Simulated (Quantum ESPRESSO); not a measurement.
# Magnetic state of MnCO3 from several starts, part 2 of 3

Does MnCO3 prefer parallel or opposed moments?

Quantum ESPRESSO 7.5; PBEsol; plane waves with GBRV 1.5 PBEsol potentials, no spin-orbit coupling.

So far, absolute magnetization (μB): step 2 (run 1 (ferro ++)) 10.

## 3. Run 2, typed as antiferro +−

Contents of pw.in:

```
&CONTROL
  calculation = 'scf'
  prefix = 'pwscf'
  outdir = './tmp'
  pseudo_dir = './pseudo'
  disk_io = 'nowf'
/
&SYSTEM
  ibrav = 0
  celldm(1) = 8
  nat = 10
  ntyp = 4
  ecutwfc = 40
  ecutrho = 280
  nbnd = 50
  occupations = 'smearing'
  smearing = 'fd'
  degauss = 0.00367493
  nspin = 2
  starting_magnetization(1) = 0.3
  starting_magnetization(2) = -0.3
  starting_magnetization(3) = 0
  starting_magnetization(4) = 0
/
&ELECTRONS
  conv_thr = 2d-08
  electron_maxstep = 150
  mixing_beta = 0.3
/
ATOMIC_SPECIES
Mn1    54.9380 mn_pbesol_v1.5.uspp.F.UPF
Mn2    54.9380 mn_pbesol_v1.5.uspp.F.UPF
C      12.0110 c_pbesol_v1.2.uspp.F.UPF
O      15.9990 o_pbesol_v1.2.uspp.F.UPF
CELL_PARAMETERS alat
   0.5642953246049    0.3257960575594    1.2210413062477
  -0.5642953246049    0.3257960575594    1.2210413062477
   0.0000000000000   -0.6515921151189    1.2210413062477
ATOMIC_POSITIONS crystal
Mn1     0.9898762800    0.9898762800    0.9898762800
Mn2     0.4898762800    0.4898762800    0.4898762800
C       0.7403212100    0.7403212100    0.7403212100
C       0.2403212100    0.2403212100    0.2403212100
O       0.2410439500    0.5101445800    0.9694996900
O       0.9694996900    0.2410439500    0.5101445800
O       0.5101445800    0.9694996900    0.2410439500
O       0.4694996900    0.0101445800    0.7410439500
O       0.0101445800    0.7410439500    0.4694996900
O       0.7410439500    0.4694996900    0.0101445800
K_POINTS automatic
6 6 6 0 0 0
```

Run with:

```sh
OMP_NUM_THREADS=1 mpirun -n 4 pw.x -nk 4 -in pw.in > pw.out
```

Output:

```text
[banner, memory and clock lines left out]
Program PWSCF v.7.5 starts

     Message from routine setup:
     using ibrav=0 with symmetry is DISCOURAGED, use correct ibrav instead

     bravais-lattice index     =            0
     lattice parameter (alat)  =       8.0000  a.u.
     unit-cell volume          =     689.6105 (a.u.)^3
     number of atoms/cell      =           10
     number of atomic types    =            4
     number of electrons       =        74.00
     number of Kohn-Sham states=           50
     kinetic-energy cutoff     =      40.0000  Ry
     charge density cutoff     =     280.0000  Ry
     scf convergence threshold =      2.0E-08
     mixing beta               =       0.3000
     number of iterations used =            8  plain     mixing
     Exchange-correlation= SLA  PW   PSX  PSC
                           (   1   4  10   8   0   0   0)

     celldm(1)=   8.000000  celldm(2)=   0.000000  celldm(3)=   0.000000
     celldm(4)=   0.000000  celldm(5)=   0.000000  celldm(6)=   0.000000

     crystal axes: (cart. coord. in units of alat)
               a(1) = (   0.564295   0.325796   1.221041 )
               a(2) = (  -0.564295   0.325796   1.221041 )
               a(3) = (   0.000000  -0.651592   1.221041 )

     reciprocal axes: (cart. coord. in units 2 pi/alat)
               b(1) = (  0.886061  0.511567  0.272991 )
               b(2) = ( -0.886061  0.511567  0.272991 )
               b(3) = (  0.000000 -1.023135  0.272991 )

     PseudoPot. # 1 for Mn read from file:
     mn_pbesol_v1.5.uspp.F.UPF
     Pseudo is Ultrasoft + core correction, Zval = 15.0

     PseudoPot. # 2 for Mn read from file:
     mn_pbesol_v1.5.uspp.F.UPF
     Pseudo is Ultrasoft + core correction, Zval = 15.0

     PseudoPot. # 3 for C  read from file:
     c_pbesol_v1.2.uspp.F.UPF
     Pseudo is Ultrasoft + core correction, Zval =  4.0

     PseudoPot. # 4 for O  read from file:
     o_pbesol_v1.2.uspp.F.UPF
     Pseudo is Ultrasoft + core correction, Zval =  6.0

     atomic species   valence    mass     pseudopotential
     Mn1              15.00    54.93800     Mn( 1.00)
     Mn2              15.00    54.93800     Mn( 1.00)
     C                 4.00    12.01100     C ( 1.00)
     O                 6.00    15.99900     O ( 1.00)

     Starting magnetic structure
     atomic species   magnetization
     Mn1             0.300
     Mn2            -0.300
     C               0.000
     O               0.000

      3 Sym. Ops. (no inversion) found

   Cartesian axes

     site n.     atom                  positions (alat units)
         1        Mn1    tau(   1) = (  -0.0000000  -0.0000000   3.6260395  )
         2        Mn2    tau(   2) = (   0.0000000  -0.0000000   1.7944775  )
         3        C      tau(   3) = (  -0.0000000  -0.0000000   2.7118883  )
         4        C      tau(   4) = (  -0.0000000  -0.0000000   0.8803264  )
         5        O      tau(   5) = (  -0.1518522  -0.3869841   2.1010314  )
         6        O      tau(   6) = (   0.4110642   0.0619842   2.1010314  )
         7        O      tau(   7) = (  -0.2592119   0.3249999   2.1010314  )
         8        O      tau(   8) = (   0.2592119  -0.3265922   1.4905107  )
         9        O      tau(   9) = (  -0.4124431  -0.0611880   1.4905107  )
        10        O      tau(  10) = (   0.1532312   0.3877802   1.4905107  )

     number of k points=    40  Fermi-Dirac smearing, width (Ry)=  0.0037
                       cart. coord. in units 2pi/alat
        k(    1) = (   0.0000000   0.0000000   0.0000000), wk =   0.0046296
        k(    2) = (   0.0000000  -0.1705225   0.0454985), wk =   0.0277778
        k(    3) = (   0.0000000  -0.3410450   0.0909970), wk =   0.0277778
        k(    4) = (   0.0000000   0.5115675  -0.1364955), wk =   0.0138889
        k(    5) = (  -0.1476768  -0.0852612   0.0909970), wk =   0.0277778
        [... 35 further k-points ...]

     Dense  grid:    54509 G-vectors     FFT dimensions: (  60,  60,  60)

     Smooth grid:    23535 G-vectors     FFT dimensions: (  45,  45,  45)

     Check: negative core charge=   -0.000031
     Generating pointlists ...
     new r_m :   0.2128 (alat units)  1.7028 (a.u.) for type    1
     new r_m :   0.2128 (alat units)  1.7028 (a.u.) for type    2
     new r_m :   0.1258 (alat units)  1.0068 (a.u.) for type    3
     new r_m :   0.1258 (alat units)  1.0068 (a.u.) for type    4

     Initial potential from superposition of free atoms

     starting charge      72.9998, renormalised to      74.0000
     Starting wfcs are   58 randomized atomic wfcs

     Self-consistent Calculation

     iteration #  1     ecut=    40.00 Ry     beta= 0.30
     Davidson diagonalization with overlap
     ethr =  1.00E-02,  avg # of iterations =  3.1

     total energy              =    -638.47182716 Ry
     estimated scf accuracy    <       1.16558192 Ry

     total magnetization       =     0.00 Bohr mag/cell
     absolute magnetization    =     9.53 Bohr mag/cell

     iteration #  2     ecut=    40.00 Ry     beta= 0.30
     Davidson diagonalization with overlap
     ethr =  1.58E-03,  avg # of iterations =  2.0

     total energy              =    -638.64541045 Ry
     estimated scf accuracy    <       0.08778141 Ry

     total magnetization       =     0.00 Bohr mag/cell
     absolute magnetization    =     9.45 Bohr mag/cell

     [... further iterations left out ...]

     iteration # 10     ecut=    40.00 Ry     beta= 0.30
     Davidson diagonalization with overlap
     ethr =  1.86E-09,  avg # of iterations =  1.9

     negative rho (up, down):  2.377E-04 2.377E-04

     total energy              =    -638.65791025 Ry
     estimated scf accuracy    <       0.00000043 Ry

     total magnetization       =     0.00 Bohr mag/cell
     absolute magnetization    =     9.50 Bohr mag/cell

     iteration # 11     ecut=    40.00 Ry     beta= 0.30
     Davidson diagonalization with overlap
     ethr =  5.78E-10,  avg # of iterations =  2.0

     negative rho (up, down):  2.373E-04 2.373E-04

     Magnetic moment per site  (integrated on atomic sphere of radius R)
     atom   1 (R=0.213)  charge= 12.4927  magn=  4.1552
     atom   2 (R=0.213)  charge= 12.4927  magn= -4.1552
     atom   3 (R=0.126)  charge=  1.3067  magn=  0.0001
     atom   4 (R=0.126)  charge=  1.3067  magn= -0.0001
     atom   5 (R=0.126)  charge=  3.3167  magn=  0.0002
     atom   6 (R=0.126)  charge=  3.3167  magn=  0.0002
     atom   7 (R=0.126)  charge=  3.3167  magn=  0.0002
     atom   8 (R=0.126)  charge=  3.3167  magn= -0.0002
     atom   9 (R=0.126)  charge=  3.3167  magn= -0.0002
     atom  10 (R=0.126)  charge=  3.3167  magn= -0.0002

     End of self-consistent calculation

     [... lines left out ...]
     the Fermi energy is     9.1718 ev

!    total energy              =    -638.65791045 Ry
     estimated scf accuracy    <          7.3E-09 Ry
     smearing contrib. (-TS)   =      -0.00000000 Ry
     internal energy E=F+TS    =    -638.65791045 Ry

     The total energy is F=E-TS. E is the sum of the following terms:
     one-electron contribution =    -326.17901827 Ry
     hartree contribution      =     198.28957593 Ry
     xc contribution           =    -103.56797534 Ry
     ewald contribution        =    -407.20049276 Ry

     total magnetization       =    -0.00 Bohr mag/cell
     absolute magnetization    =     9.50 Bohr mag/cell

     convergence has been achieved in  11 iterations
```

Run time: 85 s. Hardware: 4 MPI ranks of Arm Neoverse V2, shared host; peak memory 0.72 GiB.

Spin moment in the atom's sphere by atom:

```tsv
atom	spin moment in the atom's sphere (μB)
Mn1	4.16
Mn2	-4.16
C3	0.00
C4	0.00
O5	0.00
O6	0.00
O7	0.00
O8	0.00
O9	0.00
O10	0.00
```

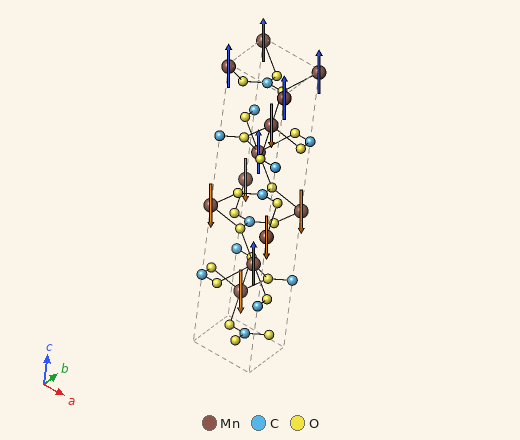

Spin moment in the atom's sphere as arrows, the longest 4.16 μB. Up and down stand for the sign. Arrows give size and sign along the axis of quantisation, drawn up and down the page. The two directions have two colours. Bonds to atoms that aren't drawn are left out. Some periodic images of atoms are drawn too.

Read from the output:

| Property | Result |
| --- | --- |
| smearing term TS | 9.69e-11 eV |
| magnetization | 0 μB |
| absolute magnetization | 9.503 μB |
| final state | antiferromagnetic |

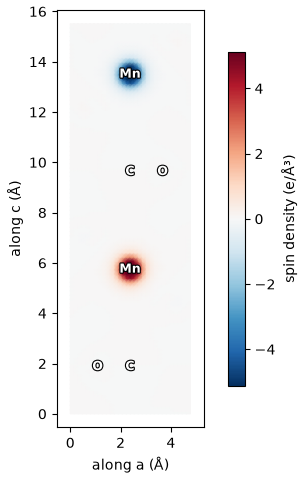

Spin density in the ac plane of the conventional cell at fractional y = 0.000, with atoms of Mn and C and O within 0.2 Å of it. The map starts off the cell's origin, so that atoms lie inside it.

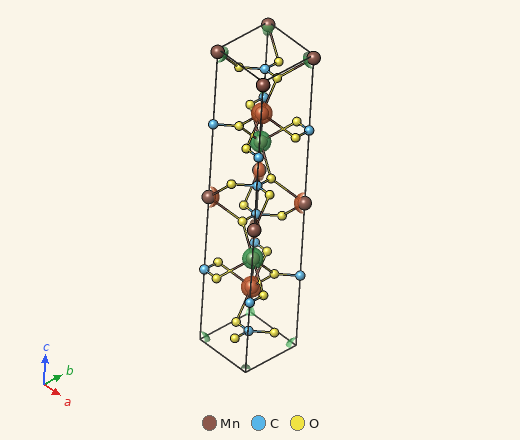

Surfaces of spin density = ±1.8 e/Å³, which hold about 50 % of the integral of its size. The two colours are the two signs. Bonds to atoms that aren't drawn are left out.

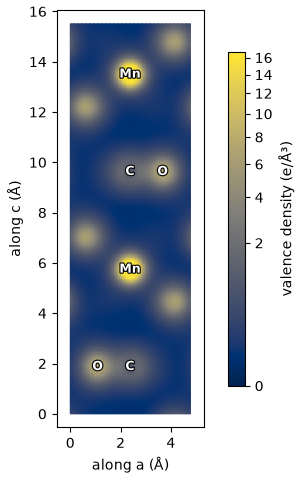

Valence density in the ac plane of the conventional cell at fractional y = 0.000, with atoms of Mn and C and O within 0.2 Å of it. It is the smooth field of the valence electrons, not physical close to the nuclei. The map starts off the cell's origin, so that atoms lie inside it. The colour scale is stretched toward low values.

## 4. Energies of the orders

An order is kept where moments of 0.15 μB or more survive with the typed signs; meshes match where a doubled cell samples the same k points as the first cell.

Orders:

```tsv
start	final state	typed order kept	energy over the lowest (meV a seeded atom)	largest site moment (μB)	net moment (μB a cell of the first run)	mesh matched	CPU time (s)
ferro ++	ferromagnetic	yes	43.1	4.188	10	yes	314.5
antiferro +-	antiferromagnetic	yes	0	4.155	0	yes	340.6
```

## 5. The lowest state again, with its states saved

Edit pw.in of step 3 so:

```diff
@@ -5,3 +5,3 @@
   pseudo_dir = './pseudo'
-  disk_io = 'nowf'
+  disk_io = 'low'
 /
@@ -14,3 +14,3 @@
   ecutrho = 280
-  nbnd = 50
+  nbnd = 54
   occupations = 'smearing'
```

Output:

```text
     [... lines left out ...]
Program PWSCF v.7.5 starts
     [... lines left out ...]
     number of atoms/cell      =           10
     [... lines left out ...]
     number of electrons       =        74.00
     number of Kohn-Sham states=           54
     kinetic-energy cutoff     =      40.0000  Ry
     charge density cutoff     =     280.0000  Ry
     scf convergence threshold =      2.0E-08
     [... lines left out ...]
      3 Sym. Ops. (no inversion) found
     [... lines left out ...]
     number of k points=    40  Fermi-Dirac smearing, width (Ry)=  0.0037
     [... lines left out ...]
     iteration # 10     ecut=    40.00 Ry     beta= 0.30
     [... lines left out ...]
     Magnetic moment per site  (integrated on atomic sphere of radius R)
     atom   1 (R=0.213)  charge= 12.4927  magn=  4.1552
     atom   2 (R=0.213)  charge= 12.4927  magn= -4.1552
     atom   3 (R=0.126)  charge=  1.3068  magn=  0.0001
     atom   4 (R=0.126)  charge=  1.3068  magn= -0.0001
     atom   5 (R=0.126)  charge=  3.3167  magn=  0.0002
     atom   6 (R=0.126)  charge=  3.3167  magn=  0.0002
     atom   7 (R=0.126)  charge=  3.3167  magn=  0.0002
     atom   8 (R=0.126)  charge=  3.3167  magn= -0.0002
     atom   9 (R=0.126)  charge=  3.3167  magn= -0.0002
     atom  10 (R=0.126)  charge=  3.3167  magn= -0.0002
     [... lines left out ...]
     the Fermi energy is     9.2489 ev
!    total energy              =    -638.65791045 Ry
     estimated scf accuracy    <       0.00000002 Ry
     smearing contrib. (-TS)   =      -0.00000000 Ry
     [... lines left out ...]
     total magnetization       =    -0.00 Bohr mag/cell
     absolute magnetization    =     9.50 Bohr mag/cell
     convergence has been achieved in  10 iterations
```

Wall time 82 s (4 MPI ranks); peak memory 0.73 GiB; 5.5 min of CPU time.

This step gave:

```yaml
smearing_term_ts: 8.97e-11 eV
magnetization: 0 μB
absolute_magnetization: 9.503 μB
final_state: antiferromagnetic
largest_moment: 4.155 μB
```

(Continued in part 3 of 3.)

[Logs and program files are shortened in this print: banners, set-up blocks, solver, clock and traceback lines can be left out without a mark of their own.]

[Logs are printed without paths, hosts, clocks, repeated set-up lines and the standing remarks that a program may print on its own settings, such as how far it seeks lower states.]

[Hosts, paths, dates, database ids (printed as entryN), source tags and the programs' standing remarks are cut or masked in the printed files.]

[Where a cell is said to come from a database of computed structures, the database is the Materials Project.]
